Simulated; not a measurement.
# AlAs (F-43m): thermal expansion from first principles, part 4 of 4

Aim: the lattice, expansion, heat capacity and bulk modulus of AlAs as it warms.

Measurements to reproduce:
- heat capacity C_P per formula unit 45.8 J/mol/K and bulk modulus 77 GPa near room temperature (given in “High-Throughput Prediction of Finite-Temperature Properties using the Quasi-Harmonic Approximation”, 2016, arXiv:1603.06924)

DFT LDA, scalar-relativistic, plane waves, PAW.

So far, isothermal bulk modulus at 298 K (GPa): step 5 (phonons on strained cells, cutoff 487.2 eV, k-mesh 8×8×8) 72.5; step 6 (phonons on strained cells, k-mesh 4×4×4, q-mesh 4×4×4) 73.0; step 8 (phonons on strained cells, cutoff 320 eV, q-mesh 4×4×4) 72.0. Also principal linear expansion coefficients at 298 K (× 1e-6/K): step 5 2.85; step 6 4.26. The relaxed cell has a = 5.630 Å (conventional setting).

### 9. Phonons on strained cells, cutoff 487.2 eV, k-mesh 8×8×8 (run 2) (continued)

Strained cells of the study; zero-point energy where phonons were solved; the pressures are stresses at a fixed cutoff and can carry an offset from the finite basis. Expansion cells, by row:

```
cell  |a| (Å)  |b| (Å)  |c| (Å)  V (Å³/atom)  E - E_lowest (meV/atom)  pressure, compression positive (GPa)  gap (eV)  zero-point energy (meV/atom)
   1     3.98     3.98     3.98         22.3                        0                                -0.008     1.323                             -
   2    4.012    4.012    4.012        22.84                    2.954                                -1.724     1.362                             -
   3    3.949    3.949    3.949        21.77                    3.057                                 1.892     1.282                             -
   4    3.981    3.981    3.981         22.3                        0                                -0.023     1.324                         43.96
   5    4.001    4.001    4.001        22.64                    1.197                                -1.117     1.348                         43.28
   6     3.99     3.99     3.99        22.46                     0.27                                -0.543     1.335                         43.64
   7    4.009    4.009    4.009        22.77                    2.317                                -1.536     1.358                         43.01
   8    3.941    3.941    3.941        21.64                    4.747                                 2.384     1.272                             -
   9    3.961    3.961    3.961        21.97                    1.157                                 1.143     1.298                             -
  10    4.023    4.023    4.023        23.01                    5.137                                -2.241     1.375                             -
```

Changing the cutoff (320 → 487.2 eV) and the phonon method (dfpt → fd) takes the volume expansion at 298 K from 12.9 to 12.2 × 10⁻⁶/K and B_T from 72.0 to 72.7 GPa.

### 10. Comparing the runs

Times are for 4 threads of Arm Neoverse V1, shared host. The series side by side:

```
no.  functional  cutoff (eV)  k-mesh  q-mesh  method  pressure (GPa)  volume expansion coefficient at 298 K (1e-6/K)  C_P at 298 K (J/mol-atom/K)  isothermal bulk modulus at 298 K (GPa)     time  memory (GiB)
  1         lda        487.2   8×8×8   2×2×2    dfpt               0                                           8.559                        21.94                                   72.51     96 s          0.73
  2         lda        487.2   4×4×4   4×4×4    dfpt               0                                           12.77                        22.05                                   72.96     95 s          0.55
  3         lda          320   8×8×8   4×4×4    dfpt               0                                           12.89                        22.06                                   72.04  4.3 min           1.0
  4         lda        487.2   8×8×8   4×4×4      fd               0                                           12.19                        22.04                                   72.75   17 min           1.0
```

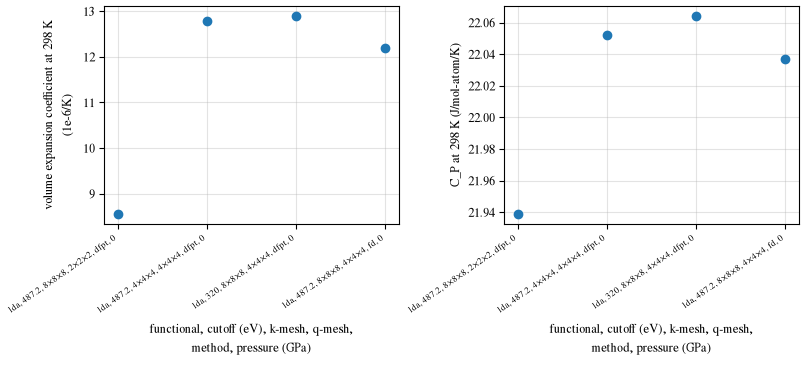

The series as plots.

The runs together, line volume. Expansion coefficient, volume against temperature; values in 1e-6/K:

```csv
temperature (K),"lda, 487.2, 8×8×8, 2×2×2, dfpt, 0","lda, 487.2, 4×4×4, 4×4×4, dfpt, 0","lda, 320, 8×8×8, 4×4×4, dfpt, 0","lda, 487.2, 8×8×8, 4×4×4, fd, 0"
0,0,0,0,0
50,-4.77,-2.06,-2.33,-2.43
100,-2.58,1.15,0.88,0.55
150,1.87,5.93,5.8,5.3
200,5.11,9.27,9.26,8.66
250,7.21,11.4,11.5,10.8
298,8.56,12.8,12.9,12.2
300,8.6,12.8,12.9,12.2
350,9.57,13.8,13.9,13.2
400,10.3,14.5,14.7,13.9
450,10.8,15.1,15.3,14.5
500,11.3,15.5,15.8,14.9
550,11.6,15.9,16.1,15.3
600,12.0,16.2,16.5,15.7
650,12.2,16.5,16.8,15.9
700,12.5,16.8,17.1,16.2
750,12.7,17.0,17.3,16.5
800,13.0,17.3,17.6,16.7
```

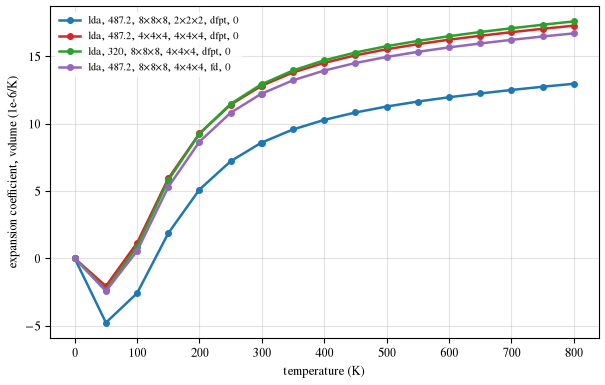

Expansion coefficient, volume against temperature.

The runs together, line C_P. The heat capacity, C_P by temperature; values in J/mol-atom/K:

| temperature (K) | lda, 487.2, 8×8×8, 2×2×2, dfpt, 0 | lda, 487.2, 4×4×4, 4×4×4, dfpt, 0 | lda, 320, 8×8×8, 4×4×4, dfpt, 0 | lda, 487.2, 8×8×8, 4×4×4, fd, 0 |
| --- | --- | --- | --- | --- |
| 0 | 0 | 0 | 0 | 0 |
| 50 | 5.64 | 5.29 | 5.38 | 5.36 |
| 100 | 11.6 | 11.7 | 11.7 | 11.7 |
| 150 | 16.2 | 16.3 | 16.4 | 16.3 |
| 200 | 19.1 | 19.2 | 19.3 | 19.2 |
| 250 | 20.9 | 21.0 | 21.0 | 21.0 |
| 298 | 21.9 | 22.1 | 22.1 | 22.0 |
| 300 | 22.0 | 22.1 | 22.1 | 22.1 |
| 350 | 22.7 | 22.8 | 22.8 | 22.8 |
| 400 | 23.2 | 23.3 | 23.3 | 23.3 |
| 450 | 23.6 | 23.7 | 23.7 | 23.7 |
| 500 | 23.8 | 23.9 | 23.9 | 23.9 |
| 550 | 24.0 | 24.1 | 24.2 | 24.1 |
| 600 | 24.2 | 24.3 | 24.3 | 24.3 |
| 650 | 24.3 | 24.4 | 24.4 | 24.4 |
| 700 | 24.4 | 24.5 | 24.6 | 24.5 |
| 750 | 24.5 | 24.6 | 24.6 | 24.6 |
| 800 | 24.6 | 24.7 | 24.7 | 24.7 |

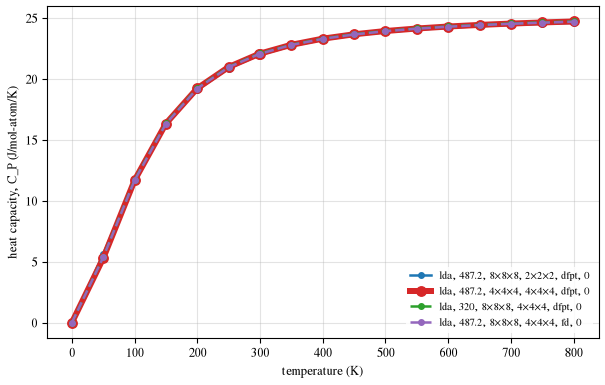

Heat capacity, C_P against temperature.

### 11. Results

```json
{"settings of these figures": "LDA, 487.2 eV, k 8×8×8, q 4×4×4", "volume expansion coefficient at 298 K": "12.19 1e-6/K", "C_P at 298 K": "22.04 J/mol-atom/K", "entropy at 298 K": "27.43 J/mol-atom/K", "isothermal bulk modulus at 298 K": "72.75 GPa", "Grüneisen parameter at 298 K": "0.5443", "volume at 298 K": "22.42 Å³/atom", "principal linear expansion coefficients at 298 K": "4.062, 4.062, 4.062 1e-6/K"}
```

In words: Near room temperature AlAs expands by 12.2 × 10⁻⁶/K in volume by LDA, with C_P = 22.0 J/(mol K) per mole of atoms and B_T = 72.7 GPa. At low temperature the volume shrinks on warming, because modes with negative Grüneisen parameters outweigh the rest; the coefficient turns positive near 90 K. C_P at room temperature is 88 % of the classical 3R an atom, so the stiffest modes are still partly frozen out. A measured bulk modulus near room temperature is 77 GPa (arXiv:1603.06924); the calculated 72.7 GPa differs by -6 %. The table does not say whether its value is isothermal or adiabatic. A measured heat capacity per formula unit near room temperature is 45.8 J/mol/K (arXiv:1603.06924); the calculated 44.1 J/mol/K differs by -4 %. The expansion still moved strongly between the settings tried, so its convergence is not shown. Changing the q-mesh, k-mesh, cutoff and phonon method moves the volume expansion at 298 K between 8.56 and 12.9 × 10⁻⁶/K, while the CPU time spans a factor of 12. The interpolation has no quadrupole term, so branches near the zone centre are less sure, since this crystal has sites that are not centres of inversion. The PAW files were made for PBE and are used here under another functional, for which the program regenerates the frozen cores.

[Logs are printed without paths, hosts, clocks, repeated set-up lines and the standing remarks that a program may print on its own settings, such as how far it seeks lower states.]

[Hosts, paths, dates, database ids (printed as entryN), source tags and the programs' standing remarks are cut or masked in the printed files.]

[A step with changed settings may run another functional than the one named; its input shows which.]
